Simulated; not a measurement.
# Lu on the Ta site in LiTaF₆: how the atoms around it move

Lu on the Ta site in LiTaF₆, a crystal with space group R3̄: neutral, in a supercell of 64 atoms whose total spin moment was set to 2 μB. The atoms were relaxed with PBEsol.

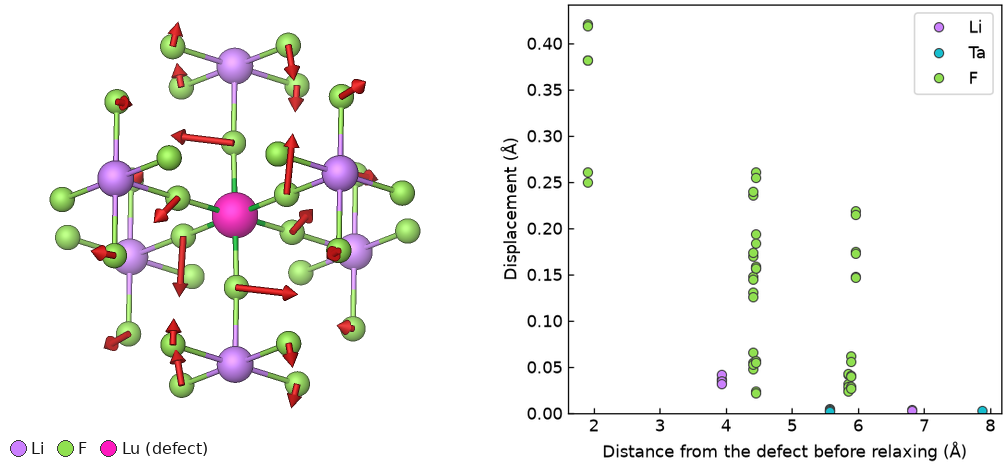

Left: the surroundings of the defect before relaxing, with arrows 4 times as long as the displacements. Right: how far each other atom moves.

The nearest neighbours of the Lu atom are six F. Their distance from it grows from 1.91 to 2.07 Å on average. Most of their motion is sideways. The largest displacement of another atom is 0.42 Å; beyond 5.6 Å, half the shortest distance between a defect and its periodic image, no atom moves by more than 0.22 Å.

Run time: 19 min on 4 threads of Arm Neoverse V2, shared host (relaxation of atoms, PBEsol, spin-polarised, Li8LuTa7F48, 64 atoms, k-mesh 1×1×1, cutoff 420 eV).
